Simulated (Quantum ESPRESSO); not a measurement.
# NbC (Fm-3m): coupling and resistivity with EPW, part 4 of 5

How strongly do phonons scatter the electrons of NbC (Fm-3m), and how dense must the meshes be?

Quantum ESPRESSO 7.5; DFT LDA, scalar-relativistic, plane waves, PseudoDojo 0.4.1 norm-conserving pseudopotentials.

So far, coupling constant λ: step 8 (coupling and Tc: fine k 16×16×16, q 8×8×8, width 0.15 eV …) 1.14. Also resistivity at 300 K (μΩ cm): step 9 (resistivity: fine k 20×20×20, q 10×10×10, adaptive width …) 26.4.

### Step 11. Resistivity: fine k 26×26×26, q 13×13×13, adaptive width, window 0.32 eV

At these temperatures only states within a few k_B T of the Fermi level carry current, so the mesh must be dense; it is refined.

The input, bte-2.in:

```
--
 &inputepw
    prefix='x',
    outdir='./tmp',
    dvscf_dir='./save',
    elph=.true.,
    etf_mem=1,
    nbndsub=10,
    bands_skipped='exclude_bands = 1-4',
    use_ws=.true.,
    vme='wannier',
    asr_typ='crystal',
    nk1=9,
    nk2=9,
    nk3=9,
    nq1=3,
    nq2=3,
    nq3=3,
    amass(1)=92.9064,
    amass(2)=12.011,
    epwwrite=.false.,
    epwread=.true.,
    wannierize=.false.,
    nkf1=26,
    nkf2=26,
    nkf3=26,
    nqf1=13,
    nqf2=13,
    nqf3=13,
    mp_mesh_k=.true.,
    scattering=.true.,
    iterative_bte=.true.,
    epmatkqread=.false.,
    assume_metal=.true.,
    int_mob=.false.,
    carrier=.false.,
    ngaussw=-99,
    mob_maxiter=200,
    broyden_beta=0.7,
    fsthick=0.32,
    degaussw=0.0,
    nstemp=6,
    temps=150 200 273 300 400 500,
    restart=.false.,
    selecqread=.false.,
 /
```

Run with:

```
$ OMP_NUM_THREADS=1 mpirun -n 8 epw.x -nk 8 -in bte-2.in > bte-2.out
```

Output:

```text
[the first part of the log is left out]
     =============================================================================================
     Start solving iterative Boltzmann Transport Equation
     =============================================================================================
     Iteration number:         1
     =============================================================================================
       Temp     Fermi        DOS        Population SR                 Conductivity
        [K]      [eV]    [states/Ry] [carriers per cell]               [Ohm.cm]^-1
     =============================================================================================
      150.000  19.2701   0.11980E+01   0.00000E+00    0.901663E+05    0.174145E-13   -0.168363E-13
                                       0.86042E-15   -0.176866E-13    0.901663E+05   -0.233056E-12
                                      -0.61930E-14   -0.173465E-13   -0.936032E-13    0.901663E+05
      200.000  19.2718   0.42373E+01  -0.44409E-15    0.766586E+05    0.691140E-13   -0.105253E-12
                                      -0.59674E-14    0.348291E-13    0.766586E+05    0.475499E-12
                                      -0.51330E-14   -0.348291E-13    0.264483E-12    0.766586E+05
      273.000  19.2736   0.13166E+02  -0.44409E-15    0.603087E+05    0.250334E-13   -0.690800E-13
                                       0.29143E-14   -0.925148E-14    0.603087E+05    0.460533E-12
                                       0.55338E-15    0.516314E-13    0.181220E-12    0.603087E+05
      300.000  19.2741   0.15480E+02  -0.11102E-15    0.553903E+05   -0.168703E-13    0.181288E-13
                                       0.12490E-15   -0.163261E-13    0.553903E+05   -0.340536E-12
                                       0.22204E-15    0.174826E-13   -0.538762E-13    0.553903E+05
      400.000  19.2755   0.15043E+02   0.10408E-15    0.416320E+05   -0.870727E-14    0.524817E-13
                                      -0.16653E-15   -0.783654E-13    0.416320E+05   -0.602979E-12
                                       0.11796E-15    0.608148E-13   -0.499035E-12    0.416320E+05
      500.000  19.2765   0.98659E+01  -0.22204E-15    0.328409E+05   -0.544204E-14    0.227545E-13
                                      -0.29143E-15    0.359175E-13    0.328409E+05   -0.824470E-13
                                      -0.10408E-14   -0.268701E-13    0.810865E-13    0.328409E+05
                                                      0.901663E+05    Max error
     [...]
     Iteration number:        16
     =============================================================================================
       Temp     Fermi        DOS        Population SR                 Conductivity
        [K]      [eV]    [states/Ry] [carriers per cell]               [Ohm.cm]^-1
     =============================================================================================
      150.000  19.2701   0.11980E+01   0.88818E-15    0.942905E+05    0.353733E-13   -0.170404E-13
                                       0.41911E-14   -0.103671E-12    0.942905E+05   -0.463662E-12
                                       0.14225E-15    0.121222E-12   -0.636719E-12    0.942905E+05
      200.000  19.2718   0.42373E+01  -0.66613E-15    0.804579E+05    0.511552E-13    0.184519E-13
                                       0.31988E-14    0.174145E-13    0.804579E+05    0.243804E-12
                                      -0.32266E-14   -0.174486E-13    0.321081E-13    0.804579E+05
      273.000  19.2736   0.13166E+02  -0.44409E-15    0.635241E+05    0.342849E-13   -0.346250E-13
                                       0.65919E-15   -0.104487E-12    0.635241E+05    0.551007E-13
                                       0.98012E-16    0.361556E-13    0.106936E-12    0.635241E+05
      300.000  19.2741   0.15480E+02   0.00000E+00    0.583970E+05    0.620393E-13   -0.826510E-14
                                      -0.74940E-15    0.925148E-14    0.583970E+05   -0.471689E-12
                                      -0.32873E-15   -0.535021E-13   -0.784471E-12    0.583970E+05
      400.000  19.2755   0.15043E+02   0.11102E-15    0.439914E+05    0.870727E-14   -0.921746E-14
                                       0.55511E-15   -0.522436E-13    0.439914E+05   -0.231015E-12
                                       0.25327E-15    0.171765E-13   -0.448969E-13    0.439914E+05
      500.000  19.2765   0.98659E+01   0.00000E+00    0.347430E+05   -0.304754E-13    0.119385E-13
                                      -0.94369E-15   -0.304754E-13    0.347430E+05   -0.478900E-13
                                      -0.16133E-15    0.523117E-13   -0.511552E-13    0.347430E+05
                                                      0.503533E-06    Max error
```

Run time: 6.6 min. Hardware: 8 MPI ranks of Arm Neoverse V1, shared host.

Numbers from this step:

* resistivity at 300 K: 17.12 μΩ cm

Resistivity, by row:

| T (K) | rho_xx (μΩ cm) | rho_yy | rho_zz | relaxation-time approximation, mean of the axes (μΩ cm) |
| --- | --- | --- | --- | --- |
| 150 | 10.61 | 10.61 | 10.61 | 8.963 |
| 200 | 12.43 | 12.43 | 12.43 | 10.43 |
| 273 | 15.74 | 15.74 | 15.74 | 13.13 |
| 300 | 17.12 | 17.12 | 17.12 | 14.27 |
| 400 | 22.73 | 22.73 | 22.73 | 18.89 |
| 500 | 28.78 | 28.78 | 28.78 | 23.91 |

ρ(300 K) = 17.1 μΩ cm, against 26.4 before (-35 %); the relaxation-time start gave 14.3. The largest adaptive width printed is 0.30 eV, against a window of 0.32 eV outside which no state is counted.

### Step 12. Coupling and Tc: fine k 26×26×26, q 13×13×13, width 0.1 eV, window 0.41 eV

The sum is repeated with other meshes, delta width and window to test it.

The input, a2f-2.in:

```
--
 &inputepw
    prefix='x',
    outdir='./tmp',
    dvscf_dir='./save',
    elph=.true.,
    etf_mem=1,
    nbndsub=10,
    bands_skipped='exclude_bands = 1-4',
    use_ws=.true.,
    vme='wannier',
    asr_typ='crystal',
    nk1=9,
    nk2=9,
    nk3=9,
    nq1=3,
    nq2=3,
    nq3=3,
    amass(1)=92.9064,
    amass(2)=12.011,
    epwwrite=.false.,
    epwread=.true.,
    wannierize=.false.,
    nkf1=26,
    nkf2=26,
    nkf3=26,
    nqf1=13,
    nqf2=13,
    nqf3=13,
    mp_mesh_k=.true.,
    ephwrite=.true.,
    eliashberg=.true.,
    liso=.true.,
    limag=.true.,
    tc_linear=.true.,
    tc_linear_solver='lapack',
    fsthick=0.41,
    degaussw=0.1,
    degaussq=0.5,
    nqstep=500,
    muc=0.13,
    wscut=0.3,
    nsiter=500,
    nstemp=7,
    temps=0.5 1.0 2.0 4.0 8.0 16.0 32.0,
 /
```

Run with:

```
$ OMP_NUM_THREADS=1 mpirun -n 8 epw.x -nk 8 -in a2f-2.in > a2f-2.out
```

Output:

```text
[the first part of the log is left out]
            Electron smearing (eV) =    0.100000000000000D+00
                 Fermi window (eV) =    0.410000000000000D+00
     Finish writing .ephmat files
     ===================================================================
     Memory usage:  VmHWM =        79Mb
                   VmPeak =       554Mb
     ===================================================================
     Finish writing dos file x.dos
     Finish writing phdos files x.phdos and x.phdos_proj
     ===================================================================
     Solve isotropic Eliashberg equations
     ===================================================================
     Finish reading freq file
                  Fermi level (eV) =     1.9274639626E+01
     DOS(states/spin/eV/Unit Cell) =     4.3466560052E-01
            Electron smearing (eV) =     1.0000000000E-01
                 Fermi window (eV) =     4.1000000000E-01
     Nr irreducible k-points within the Fermi shell =       140 out of       511
           5 bands within the Fermi window
     Finish reading egnv file
     Max nr of q-points =       630
     Finish reading ikmap files
     Start reading .ephmat files
     Finish reading .ephmat files
     a2f file is not found to estimate initial gap: calculating a2f files
     Finish reading a2f file
     Electron-phonon coupling strength =    0.8414278
     Estimated Tc using McMillan expression =  14.4702 K for muc =   0.1300
     Estimated Tc using Allen-Dynes modified McMillan expression =  15.1716 K
     Estimated Tc using SISSO machine learning model =  14.8416 K
     Estimated w_log =  29.3286 meV
     Estimated BCS superconducting gap using McMillan Tc =   2.1946 meV
     WARNING WARNING WARNING
     The code may crash since tempsmax =   32.000 K is larger than McMillan Tc =    14.470 K
     Start: Solving (isotropic) linearized Eliashberg equation with solver = lapack
     For the first Temp.    0.50  K
       Total number of frequency points nsiw(     1) =   1108
       Cutoff frequency wscut =     0.3001
     Superconducting transition temp. Tc is the one which has Max. eigenvalue close to 1
      -----------------------------------------------------------------
             Temp.       Max.         nsiw     wscut    Nr. of iters
             (K)       eigenvalue    (itemp)   (eV)      to Converge
      -----------------------------------------------------------------
             0.50      3.4278505     1108      0.3001        1
             1.00      2.9422595      554      0.3002        1
             2.00      2.4590832      277      0.3005        1
             4.00      1.9794772      139      0.3021        1
             8.00      1.5050964       69      0.3010        1
            16.00      1.0385083       35      0.3075        1
            32.00      0.5879956       17      0.3032        1
      -----------------------------------------------------------------
     Finish: Solving (isotropic) linearized Eliashberg equation
```

It took 6.8 min on 8 MPI ranks; 55 min of CPU time.

Numbers from this step:

| Property | Result |
| --- | --- |
| coupling constant λ | 0.8414 |
| log mean phonon energy ħω_log | 29.33 meV |
| density of states at the Fermi level | 0.4347 states/eV a spin and cell |
| Fermi level on the fine mesh | 19.27 eV |

The a2F has structure finer than the step of the table below, so its rows give means over 5 meV, whole bins alone (the curve runs from 0.188 to 93.4 meV). Peaks (meV: height): 19.7: 0.875, 25.0: 0.868, 29.5: 0.340, 70.8: 0.769, 75.3: 0.745.

A2F against phonon energy; means over each step:

| phonon energy (meV) | a2F |
| --- | --- |
| 5 | 2.4e-4 |
| 10 | 0.00451 |
| 15 | 0.118 |
| 20 | 0.559 |
| 25 | 0.488 |
| 30 | 0.271 |
| 35 | 0.00859 |
| 40 | 0 |
| 45 | 0 |
| 50 | 0 |
| 55 | 0 |
| 60 | 0 |
| 65 | 0.0412 |
| 70 | 0.573 |
| 75 | 0.618 |
| 80 | 0.203 |
| 85 | 0.0249 |
| 90 | 0 |

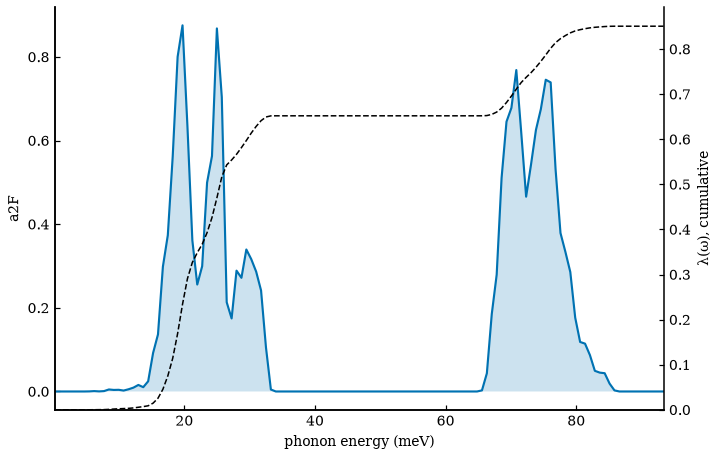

A2F, plotted against phonon energy. The dashed line is the running λ.

λ = 0.841 and ħω_log = 29.3 meV, against 1.14 and 31.5 with fine k 16×16×16, q 8×8×8, width 0.15 eV (-26 % in λ). The eigenvalue passes 1 near 17 K.

### Step 13. Resistivity: fine k 32×32×32, q 16×16×16, adaptive width, window 0.32 eV

At these temperatures only states within a few k_B T of the Fermi level carry current, so the mesh must be dense; it is refined.

The input, bte-3.in:

```
--
 &inputepw
    prefix='x',
    outdir='./tmp',
    dvscf_dir='./save',
    elph=.true.,
    etf_mem=1,
    nbndsub=10,
    bands_skipped='exclude_bands = 1-4',
    use_ws=.true.,
    vme='wannier',
    asr_typ='crystal',
    nk1=9,
    nk2=9,
    nk3=9,
    nq1=3,
    nq2=3,
    nq3=3,
    amass(1)=92.9064,
    amass(2)=12.011,
    epwwrite=.false.,
    epwread=.true.,
    wannierize=.false.,
    nkf1=32,
    nkf2=32,
    nkf3=32,
    nqf1=16,
    nqf2=16,
    nqf3=16,
    mp_mesh_k=.true.,
    scattering=.true.,
    iterative_bte=.true.,
    epmatkqread=.false.,
    assume_metal=.true.,
    int_mob=.false.,
    carrier=.false.,
    ngaussw=-99,
    mob_maxiter=200,
    broyden_beta=0.7,
    fsthick=0.32,
    degaussw=0.0,
    nstemp=6,
    temps=150 200 273 300 400 500,
    restart=.false.,
    selecqread=.false.,
 /
```

Run with:

```
$ OMP_NUM_THREADS=1 mpirun -n 8 epw.x -nk 8 -in bte-3.in > bte-3.out
```

Output:

```text
[the first part of the log is left out]
     =============================================================================================
     Start solving iterative Boltzmann Transport Equation
     =============================================================================================
     Iteration number:         1
     =============================================================================================
       Temp     Fermi        DOS        Population SR                 Conductivity
        [K]      [eV]    [states/Ry] [carriers per cell]               [Ohm.cm]^-1
     =============================================================================================
      150.000  19.2975   0.42433E+01   0.00000E+00    0.805743E+05   -0.261218E-13   -0.413145E-13
                                       0.31086E-14    0.522436E-13    0.805743E+05   -0.296047E-12
                                       0.17764E-14    0.111878E-13   -0.522436E-13    0.805743E+05
      200.000  19.2961   0.43901E+01   0.44409E-15    0.692189E+05   -0.696582E-13   -0.152424E-12
                                      -0.44409E-15    0.870727E-14    0.692189E+05    0.783654E-13
                                      -0.22204E-14    0.219415E-13   -0.130609E-12    0.692189E+05
      273.000  19.2937   0.10174E+01   0.00000E+00    0.540631E+05    0.217682E-13   -0.699504E-14
                                       0.44409E-15    0.217682E-13    0.540631E+05    0.174145E-13
                                      -0.44409E-15   -0.111729E-13    0.296047E-12    0.540631E+05
      300.000  19.2927   0.67757E+00  -0.22204E-15    0.495741E+05    0.565973E-13   -0.222910E-14
                                      -0.44409E-15   -0.435364E-14    0.495741E+05   -0.653045E-13
                                       0.44409E-15    0.240550E-13    0.565973E-13    0.495741E+05
      400.000  19.2894   0.50923E+01   0.00000E+00    0.374336E+05   -0.435364E-14    0.741882E-14
                                      -0.33307E-15   -0.174145E-13    0.374336E+05    0.115371E-12
                                      -0.11102E-15    0.971868E-14    0.195914E-13    0.374336E+05
      500.000  19.2867   0.55440E+01  -0.11102E-15    0.299719E+05    0.108841E-13    0.570516E-14
                                      -0.49960E-15   -0.185030E-13    0.299719E+05    0.217682E-13
                                      -0.72164E-15    0.188625E-13   -0.130609E-13    0.299719E+05
                                                      0.805743E+05    Max error
     [...]
     Iteration number:        16
     =============================================================================================
       Temp     Fermi        DOS        Population SR                 Conductivity
        [K]      [eV]    [states/Ry] [carriers per cell]               [Ohm.cm]^-1
     =============================================================================================
      150.000  19.2975   0.42433E+01   0.00000E+00    0.842418E+05    0.522436E-13    0.196297E-13
                                       0.17764E-14    0.870727E-13    0.842418E+05    0.348291E-13
                                       0.88818E-15    0.372823E-13    0.000000E+00    0.842418E+05
      200.000  19.2961   0.43901E+01   0.00000E+00    0.726509E+05   -0.870727E-14    0.430007E-14
                                       0.17764E-14   -0.522436E-13    0.726509E+05    0.522436E-13
                                       0.17764E-14    0.100282E-12    0.278633E-12    0.726509E+05
      273.000  19.2937   0.10174E+01   0.22204E-15    0.569615E+05   -0.130609E-13   -0.200626E-13
                                      -0.88818E-15   -0.609509E-13    0.569615E+05    0.348291E-13
                                       0.00000E+00    0.192809E-13    0.278633E-12    0.569615E+05
      300.000  19.2927   0.67757E+00   0.00000E+00    0.522818E+05   -0.130609E-13   -0.240035E-13
                                       0.17764E-14   -0.348291E-13    0.522818E+05   -0.252511E-12
                                       0.00000E+00    0.327418E-13   -0.113195E-12    0.522818E+05
      400.000  19.2894   0.50923E+01   0.11102E-15    0.395644E+05   -0.870727E-14   -0.346994E-14
                                       0.66613E-15   -0.653045E-14    0.395644E+05    0.243804E-12
                                      -0.55511E-15    0.292937E-13    0.156731E-12    0.395644E+05
      500.000  19.2867   0.55440E+01   0.11102E-15    0.317090E+05   -0.108841E-14   -0.191714E-14
                                       0.94369E-15    0.435364E-14    0.317090E+05    0.838075E-13
                                      -0.11102E-15    0.578821E-14   -0.119725E-13    0.317090E+05
                                                      0.705302E-06    Max error
```

It took 13 min on 8 MPI ranks.

Numbers from this step:

```
resistivity at 300 K : 19.13 μΩ cm
```

Resistivity, by row:

| T (K) | rho_xx (μΩ cm) | rho_yy | rho_zz | relaxation-time approximation, mean of the axes (μΩ cm) |
| --- | --- | --- | --- | --- |
| 150 | 11.87 | 11.87 | 11.87 | 10.1 |
| 200 | 13.76 | 13.76 | 13.76 | 11.63 |
| 273 | 17.56 | 17.56 | 17.56 | 14.73 |
| 300 | 19.13 | 19.13 | 19.13 | 16.03 |
| 400 | 25.28 | 25.28 | 25.28 | 21.1 |
| 500 | 31.54 | 31.54 | 31.54 | 26.3 |

ρ(300 K) = 19.1 μΩ cm, against 17.1 before (+12 %); the relaxation-time start gave 16.0. The largest adaptive width printed is 0.31 eV, against a window of 0.32 eV outside which no state is counted.

(Part 4 of 5 ends here.)

[The logs of pw.x and epw.x are selected lines.]

[Logs are printed without paths, hosts, clocks, repeated set-up lines and the standing remarks that a program may print on its own settings, such as how far it seeks lower states.]

[Hosts, paths, dates, database ids (printed as entryN), source tags and the programs' standing remarks are cut or masked in the printed files.]
